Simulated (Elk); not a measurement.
**CrAgS2: spin-resolved bands and density of states**

Wanted: the exchange-split electronic structure of CrAgS2.

Program: Elk 11.2.3 (patched build). Level of theory: PBE with U = 3.50 eV on Cr d; all-electron APW+lo, Dirac cores, scalar-relativistic bands. Results are calculated unless marked as measured.

The database entry behind the starting cell differs from later determinations by our own check (c about 0.3 % short), so it need not match the best structure at ambient conditions.

## 1. Starting point

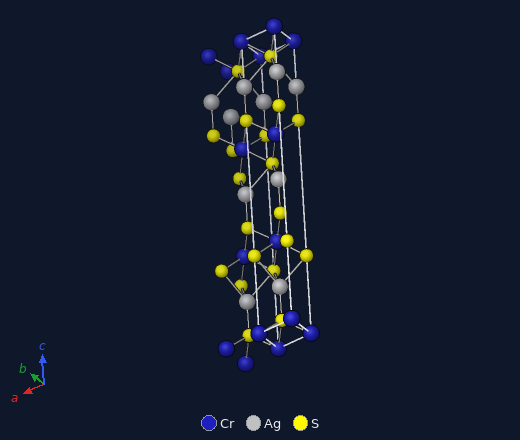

The cell as given, from a free direction (chromium blue, silver light grey, sulfur yellow). 2×1×1 cells are drawn. This picture shows the conventional cell, with its axes. Bonds to atoms that aren't drawn are left out. Some periodic images of atoms are drawn too.

## 2. The magnetic state

Bands and densities of states are read from a converged potential, so the magnetic state comes first.

This is the lowest of the starts that converged (ferro +).

Moments are seeded by fields in the spheres (the last three columns under atoms), set against the wanted direction and reduced each loop.

The input, elk.in:

```
tasks
  0

xctype
  20

rgkmax
  7.0

nempty
  8

swidth
  0.001837

reducebf
  0.6

epsengy
  1e-05

maxscl
  100

lmaxi
  3

lmaxo
  10

lmaxapw
  10

spinpol
  .true.

sppath
  './'

avec
  3.30456407413 1.90789095769 12.90116025282
  -3.30456407413 1.90789095769 12.90116025282
  0.00000000000 -3.81578191558 12.90116025282

atoms
  3
  'Cr.in'
  1
  0.0000000000 0.0000000000 0.0000000000   0.000000 0.000000 -0.300000
  'Ag.in'
  1
  0.1560000000 0.1560000000 0.1560000000   0.000000 0.000000 0.000000
  'S.in'
  2
  0.2713000000 0.2713000000 0.2713000000   0.000000 0.000000 0.000000
  0.7341000000 0.7341000000 0.7341000000   0.000000 0.000000 0.000000

ngridk
  8 8 8

dft+u
  1 1
  1 2 0.128623 0.000000
```

On the command line:

```bash
$ OMP_NUM_THREADS=16 elk
```

Numbers of over 12 decimals in the logs are rounded to 6 here.

The log of the run:

```text
Warning(init1): few empty states an atom for a second variation :    8.000000000
 they are its basis, with spin, DFT+U, afieldc (12 by default), in Hartree-Fock and RDMFT; 30 and more for pressures
Warning(gndstate): core states of species 3 leak from the muffin-tin :   0.2304130803E-03

--- INFO.OUT ---
┌─────────────────────────┐
│ Elk code version 11.2.3 │
└─────────────────────────┘

All units are atomic (Hartree, Bohr, etc.)

┌─────────────────────────────────────────────────┐
│ Ground-state run starting from atomic densities │
└─────────────────────────────────────────────────┘

Lattice vectors :
   3.304564074       1.907890958       12.90116025
  -3.304564074       1.907890958       12.90116025
   0.000000000      -3.815781916       12.90116025

Species : 1 (Cr)
 parameters loaded from : Cr.in
 name : chromium
 nuclear charge    :   -24.00000000
 electronic charge :    24.00000000
 atomic mass :    94783.09202
 muffin-tin radius :    2.400000000
 number of radial points in muffin-tin :    993
 inner part over the whole radius :   0.9857795597E-02
 number on inner part of muffin-tin    :    699
 approximate nuclear radius :   0.6987106690E-04
 number of mesh points to nuclear radius :    328
 atomic positions (lattice), magnetic fields (Cartesian) :
  1 :   0.00000000  0.00000000  0.00000000    0.00000000  0.00000000 -0.30000000

Species : 2 (Ag)
 parameters loaded from : Ag.in
 name : silver
 nuclear charge    :   -47.00000000
 electronic charge :    47.00000000
 atomic mass :    196631.6998
 muffin-tin radius :    2.390110305
 number of radial points in muffin-tin :   1193
 inner part over the whole radius :   0.9978085472E-02
 number on inner part of muffin-tin    :    848
 approximate nuclear radius :   0.8648227117E-04
 number of mesh points to nuclear radius :    427
 atomic positions (lattice), magnetic fields (Cartesian) :
  1 :   0.15600000  0.15600000  0.15600000    0.00000000  0.00000000  0.00000000

Species : 3 (S)
 parameters loaded from : S.in
 name : sulphur
 nuclear charge    :   -16.00000000
 electronic charge :    16.00000000
 atomic mass :    58450.91931
 muffin-tin radius :    2.022401027
 number of radial points in muffin-tin :    793
 inner part over the whole radius :   0.9951989688E-02
 number on inner part of muffin-tin    :    553
 approximate nuclear radius :   0.6195814986E-04
 number of mesh points to nuclear radius :    252
 atomic positions (lattice), magnetic fields (Cartesian) :
  1 :   0.27130000  0.27130000  0.27130000    0.00000000  0.00000000  0.00000000
  2 :   0.73410000  0.73410000  0.73410000    0.00000000  0.00000000  0.00000000

Total number of atoms per unit cell :    4
Total muffin-tin volume :    184.3967363
 ratio of muffin-tin to unit cell volume :   0.3778378688

Spin treatment :
 spin-polarised
 global magnetic field (Cartesian) :    0.000000000       0.000000000       0.000000000
 collinear magnetisation in z-direction

Number of Bravais lattice symmetries :   12
Number of crystal symmetries         :    6
Crystal has no inversion symmetry
Complex Hermitian eigensolver will be used

k-point grid :      8     8     8
k-point offset :    0.000000000       0.000000000       0.000000000
k-point set is reduced with full crystal symmetry group
Total number of k-points :      120

Muffin-tin radius times maximum |G+k| :    7.000000000
 using average radius
Maximum |G+k| for APW functions       :    3.169244794
Maximum (1/2)|G+k|²                   :    5.022056283
Maximum |G| for potential and density :    12.00000000
Constant for pseudocharge density :    7
 order of it for each species :   14  14  14
 order of it for pair densities of each species (exact exchange by exxq0 0: 18) :   12  11   7
Radial integration step length :    1

G-vector grid sizes :     54    54    54
Number of G-vectors :    14245

Maximum angular momentum used for
 APW functions            :   10
 outer part of muffin-tin :   10
 inner part of muffin-tin :    3

Number of empty states         :     32
Total number of valence states :    110
Total number of core states    :     58

Third-order local-orbitals added for an l without core states : T
Total number of local-orbitals :     51

Exchange-correlation functional :     20     0     0
 Perdew-Burke-Ernzerhof, Phys. Rev. Lett. 77, 3865 (1996)
 gradient requirement :    1
 generalised gradient approximation (GGA)

DFT+U calculation
 fully localised limit (FLL)
 see Phys. Rev. B 52, R5467 (1995)
 species : 1 (Cr), l = 2, U =   0.12862300, J =   0.00000000

Smearing type :    3
 Fermi-Dirac
Smearing width :   0.1837000000E-02
Effective electronic temperature (K) :    580.0787206

Mixing type :    3
 Broyden mixing, J. Phys. A: Math. Gen. 17, L317 (1984)

Kohn-Sham potential initialised from atomic data

┌──────────────────────────────┐
│ Self-consistent loop started │
└──────────────────────────────┘

┌─────────────────┐
│ Loop number : 1 │
└─────────────────┘

Energies :
 Fermi                       :     0.167399
 sum of occupied eigenvalues :     -4250.0065310060
 electron kinetic            :      7418.9168385238
 core electron kinetic       :      7105.7833836389
 Coulomb                     :     -14337.307984906
 Coulomb potential           :     -11356.265725960
 nuclear-nuclear             :     -846.47321686693
 electron-nuclear            :     -15645.218005285
 Hartree                     :      2154.3832372461
 Madelung                    :     -8659.1751219257
 xc potential                :     -312.57241177782
 xc effective B-field        :    -0.89651633702347E-01
 external B-field            :      0.000000
 exchange                    :     -243.95983034221
 correlation                 :     -4.853031
 DFT+U                       :     0.101405
 electron entropic           :    -0.11918292292524E-02
 total energy                :     -7167.1037949029
 (external B-field energy excluded from total)

Density of states at Fermi energy :    109.5593889
 (states/Hartree/unit cell)

Estimated indirect band gap :   0.7197742530E-03
 from k-point 7 to k-point 89
Estimated direct band gap   :   0.3624152219E-02
 at k-point 93

Charges :
 core                        :    58.00000000
 valence                     :    45.00000000
 interstitial                :    7.343508729
 muffin-tins (core leakage)
  species : 1 (Cr)
   atom 1                    :    21.75160011     ( -0.2234877829E-06)
  species : 2 (Ag)
   atom 1                    :    45.18011465     ( -0.3153135211E-06)
  species : 3 (S)
   atom 1                    :    14.40717653     (  0.2282811391E-03)
   atom 2                    :    14.31759999     (  0.2276842028E-03)
 total in muffin-tins        :    95.65649127
 total calculated charge     :    102.9995473
 total charge                :    103.0000000
 error                       :   0.4527316891E-03

Moments :
 interstitial                :   0.2629318313
 muffin-tins
  species : 1 (Cr)
   atom 1                    :    2.038568846
  species : 2 (Ag)
   atom 1                    :   0.2787357168E-01
  species : 3 (S)
   atom 1                    :   0.2450206337E-03
   atom 2                    :   0.1044642004E-01
 total in muffin-tins        :    2.077133858
 total moment                :    2.340065690

[... earlier loops left out ...]

┌──────────────────┐
│ Loop number : 28 │
└──────────────────┘

Energies :
 Fermi                       :     0.228266
 sum of occupied eigenvalues :     -4242.6564340179
 electron kinetic            :      7428.1951533845
 core electron kinetic       :      7104.8520942510
 Coulomb                     :     -14345.258501168
 Coulomb potential           :     -11346.090595079
 nuclear-nuclear             :     -846.47321686693
 electron-nuclear            :     -15671.415069186
 Hartree                     :      2172.6297848855
 Madelung                    :     -8672.2132036283
 xc potential                :     -324.56511268941
 xc effective B-field        :    -0.195879
 external B-field            :      0.000000
 exchange                    :     -244.83515437774
 correlation                 :     -4.854446
 DFT+U                       :     0.182941
 electron entropic           :    -0.93005465637803E-07
 total energy                :     -7166.5700073929
 (external B-field energy excluded from total)

Density of states at Fermi energy :   0.2500016530E-02
 (states/Hartree/unit cell)

Estimated indirect band gap :   0.3319729781E-01
 from k-point 1 to k-point 20
Estimated direct band gap   :   0.5183522305E-01
 at k-point 39

Charges :
 core                        :    58.00000000
 valence                     :    45.00000000
 interstitial                :    6.824909461
 muffin-tins (core leakage)
  species : 1 (Cr)
   atom 1                    :    22.68563580     ( -0.2234885166E-06)
  species : 2 (Ag)
   atom 1                    :    45.43639910     ( -0.3155318176E-06)
  species : 3 (S)
   atom 1                    :    14.04215227     (  0.2304130803E-03)
   atom 2                    :    14.01090337     (  0.2295996152E-03)
 total in muffin-tins        :    96.17509054
 total calculated charge     :    102.9995439
 total charge                :    103.0000000
 error                       :   0.4560718421E-03

Moments :
 interstitial                :   0.1361638887
 muffin-tins
  species : 1 (Cr)
   atom 1                    :    3.057325911
  species : 2 (Ag)
   atom 1                    :  -0.8172069284E-02
  species : 3 (S)
   atom 1                    :  -0.1088782825
   atom 2                    :  -0.7643875630E-01
 total in muffin-tins        :    2.863836803
 total moment                :    3.000000692

┌──────────────────────────────┐
│ Self-consistent loop stopped │
└──────────────────────────────┘

Warning : core states of species 3 leak from the muffin-tin :   0.2304130803E-03

Wrote STATE.OUT
```

The job ended after 13 min (16 threads of Arm Neoverse V1, shared host; peak memory 2 GiB; 2.6 h of CPU time).

Spin moment in the muffin-tin sphere by atom:

| atom | spin moment in the muffin-tin sphere (μB) |
| --- | --- |
| Cr1 | 3.06 |
| Ag2 | -0.01 |
| S3 | -0.11 |
| S4 | -0.08 |

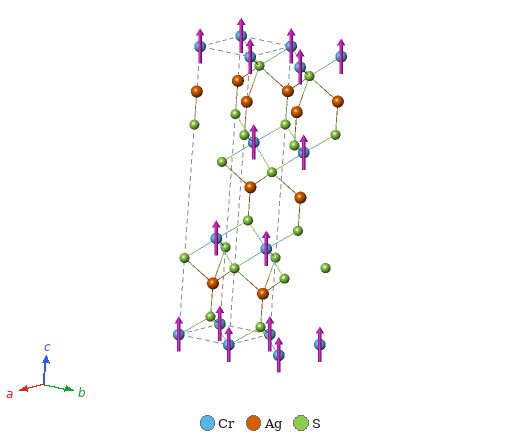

Spin moment in the muffin-tin sphere as arrows, the longest 3.06 μB. Up and down stand for the sign. Arrows give size and sign along the axis of quantisation, drawn up and down the page. Bonds to atoms that aren't drawn are left out. 1×2×1 conventional cells are drawn. Some periodic images of atoms are drawn too.

Read from the output:

| Property | Result |
| --- | --- |
| density of states at the Fermi level | 9.19e-5 states/eV/cell |
| moment between the spheres | 0.1362 μB |
| magnetization | 3.000 μB |
| final state | ferromagnetic |

## 3. Levels along a path and on the mesh

The potential is kept. Point names follow a standard table for this cell's lattice and can differ from other conventions. The density of states is interpolated from the levels on the mesh (so its value at the Fermi level can differ from the smeared one of the ground-state run), and the bands are solved anew along a path of special points.

elk.in, as its differences from that of step 2:

```diff
@@ -1,3 +1,7 @@
 tasks
-  0
+  10
+  20
+  15
+  33
+  73
 
@@ -48,3 +52,3 @@
   1
-  0.0000000000 0.0000000000 0.0000000000   0.000000 0.000000 -0.300000
+  0.0000000000 0.0000000000 0.0000000000   0.000000 0.000000 -0.000300
   'Ag.in'
@@ -63 +67,22 @@
   1 2 0.128623 0.000000
+
+wplot
+  300 60 1
+  -0.35000 0.25000
+
+plot1d
+  7 84
+  0.00000000 0.00000000 0.00000000
+  -0.50000000 -0.50000000 -0.50000000
+  -0.50000000 -0.18124669 -0.81875331
+  -0.18124669 0.18124669 -0.50000000
+  0.00000000 0.00000000 -0.50000000
+  0.00000000 0.00000000 0.00000000
+  0.00000000 0.34062335 -0.34062335
+
+plot3d
+  0 0 0
+  1 0 0
+  0 1 0
+  0 0 1
+  36 36 36
```

On the command line:

```bash
$ OMP_NUM_THREADS=16 elk
```

The log of the run:

```text
┌─────────────────────────────────┐
│ Elk code version 11.2.3 started │
└─────────────────────────────────┘

Info(readinput): the functional depends on the density's gradient
 muffin-tin radial points multiplied by    2.00000
 (not where nrmtscf is given)

┌───────────────────┐
│ Current task : 10 │
└───────────────────┘
Info(checkmt): changed muffin-tin radius of species 2 (Ag) from   2.6000 to   2.3901
Info(checkmt): changed muffin-tin radius of species 3 (S) from   2.2000 to   2.0224

Info(writedos):
 Total density of states written to TDOS.OUT

 Partial density of states written to PDOS_Sss_Aaaaa.OUT
 for all species and atoms

 Spin-quantisation axis :    0.000000000       0.000000000       1.000000000

 Eigenvalues of a random matrix symmetrised with the site
 symmetries in the Yₗₘ basis written to ELMIREP.OUT for all
 species and atoms. Degenerate eigenvalues correspond to
 irreducible representations of each site symmetry group

 Interstitial density of states written to IDOS.OUT

 Fermi energy is at zero in plots

 DOS units are states/Hartree/unit cell

┌───────────────────┐
│ Current task : 20 │
└───────────────────┘

Info(bandstr):
 Band structure plot written to BAND.OUT

 Fermi energy is at zero in plot

 Vertex location lines written to BANDLINES.OUT

┌───────────────────┐
│ Current task : 15 │
└───────────────────┘

Warning(init1): few empty states an atom for a second variation :    8.000000000
 they are its basis, with spin, DFT+U, afieldc (12 by default), in Hartree-Fock and RDMFT; 30 and more for pressures

Info(writelsj):
 muffin-tin L, S and J expectation values written to LSJ.OUT

┌───────────────────┐
│ Current task : 33 │
└───────────────────┘

Info(rhoplot): 3D density plot written to RHO3D.OUT

┌───────────────────┐
│ Current task : 73 │
└───────────────────┘

Info(vecplot):
 3D magnetisation density written to MAG3D.OUT

┌──────────────────┐
│ Elk code stopped │
└──────────────────┘
```

The job ended after 75 s (16 threads; peak memory 3.1 GiB; 11 min of CPU time).

The electronic bands at the labelled points (eV, zero at the Fermi level; # counts the bands kept):

| point | up #13 | up #14 | up #15 | up #16 | down #9 | down #10 | down #11 | down #12 |
| --- | --- | --- | --- | --- | --- | --- | --- | --- |
| Γ | -0.44 | -0.44 | 1.71 | 1.93 | -1.70 | -0.52 | -0.52 | 1.29 |
| T | -0.81 | -0.81 | 2.13 | 2.13 | -2.40 | -0.90 | -0.90 | 2.18 |
| H2 | -1.77 | -1.72 | 1.00 | 1.47 | -2.87 | -1.98 | -1.76 | 2.43 |
| H0 | -1.77 | -1.72 | 1.00 | 1.47 | -2.87 | -1.98 | -1.76 | 2.43 |
| L | -1.94 | -1.78 | 1.22 | 1.59 | -2.70 | -2.03 | -1.75 | 1.52 |
| Γ | -0.44 | -0.44 | 1.71 | 1.93 | -1.70 | -0.52 | -0.52 | 1.29 |
| S0 | -1.76 | -1.73 | 0.96 | 1.47 | -2.95 | -1.96 | -1.79 | 2.41 |

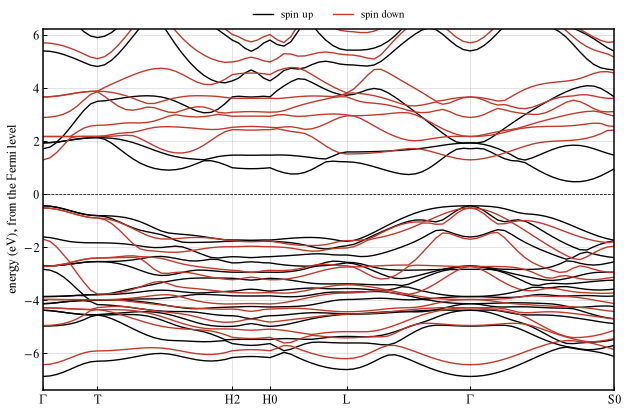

Electronic bands along the path; the two colours are the two spins.

The density of states has structure finer than the step of the table below, so its rows give means over 1 eV, whole bins alone (the curve runs from -9.52 to 6.75 eV). Peaks (eV: height): up -4.5: 6.40, -3.8: 4.37, -3.5: 5.40, -3.3: 4.21; down -4.4: 5.73, -3.8: 3.97, -3.5: 4.32, 3.6: 4.37; Cr1 d up -3.5: 1.72, -2.9: 1.80, -2.6: 2.50, 1.6: 1.52; Cr1 d down 2.5: 2.12, 3.0: 2.62, 3.4: 2.48, 3.6: 3.17; Ag2 d up -4.5: 3.27, -4.1: 1.98, -3.8: 2.77, -3.5: 2.37.

Density of states against energy, zero at the Fermi level; means over each step; 7 of 8 lines; values in states/eV/cell:

| energy (eV) | up | down | Cr1 d up | Cr1 d down | Ag2 d up | Ag2 d down | S3 p up |
| --- | --- | --- | --- | --- | --- | --- | --- |
| -8 | 0 | 0 | 0 | 0 | 0 | 0 | 0 |
| -7 | 0.0977 | 1.2e-5 | 0.0107 | 0 | 0.00998 | 0 | 0.0116 |
| -6 | 1.58 | 1.05 | 0.178 | 0.0179 | 0.262 | 0.238 | 0.208 |
| -5 | 2.43 | 2.40 | 0.293 | 0.0591 | 0.959 | 1.00 | 0.197 |
| -4 | 3.60 | 3.20 | 0.649 | 0.0681 | 1.91 | 1.96 | 0.205 |
| -3 | 3.06 | 1.95 | 1.39 | 0.154 | 0.761 | 0.680 | 0.211 |
| -2 | 2.24 | 1.90 | 0.761 | 0.152 | 0.431 | 0.515 | 0.237 |
| -1 | 0.980 | 0.498 | 0.183 | 0.0230 | 0.143 | 0.0908 | 0.165 |
| 0 | 0.00637 | 2.9e-5 | 5.0e-4 | 0 | 6.1e-4 | 0 | 0.00144 |
| 1 | 1.11 | 0.153 | 0.589 | 0.0620 | 0.0319 | 0.00386 | 0.0909 |
| 2 | 0.906 | 1.37 | 0.457 | 0.719 | 0.0249 | 0.0327 | 0.117 |
| 3 | 0.591 | 2.57 | 0.0479 | 1.72 | 0.0294 | 0.0354 | 0.0459 |
| 4 | 0.568 | 1.81 | 0.0376 | 1.06 | 0.0205 | 0.0315 | 0.0415 |
| 5 | 0.444 | 0.575 | 0.0163 | 0.133 | 0.00946 | 0.0115 | 0.0167 |
| 6 | 0.994 | 0.547 | 0.0359 | 0.0451 | 0.0290 | 0.0136 | 0.0269 |

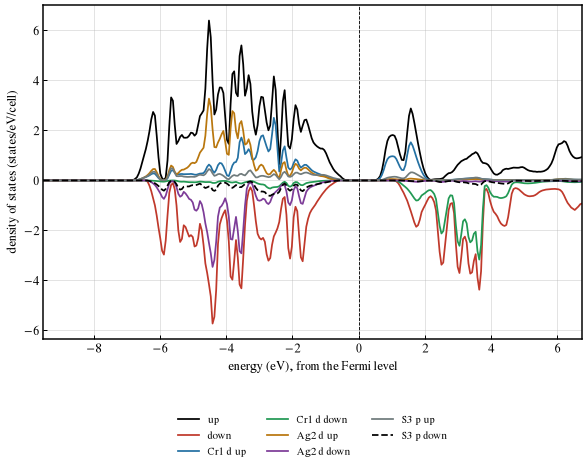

Density of states, plotted against energy. Down spins are drawn negative.

## 4. What came out

- state: ferromagnetic
- largest moment: 3.06 μB

**Reading.** Right at the Fermi level (the table gives means over its steps) the density of states is 0 states/eV a cell for spin up and 0 for spin down: a gap in both channels. Within the window shown, the centres of the Cr1 d states of the two spins lie 4.4 eV apart, a rough measure of the splitting of the spins, to which the U adds. The state is the lowest of the starts that converged. These are Kohn–Sham levels without spin–orbit coupling.

[Logs and program files are shortened in this print: banners, set-up blocks, solver, clock and traceback lines can be left out without a mark of their own.]

[Logs are printed without paths, hosts, clocks, repeated set-up lines and the standing remarks that a program may print on its own settings, such as how far it seeks lower states.]

[Hosts, paths, dates, database ids (printed as entryN), source tags and the programs' standing remarks are cut or masked in the printed files.]

[Where a cell is said to come from a database of computed structures, the database is the Materials Project.]
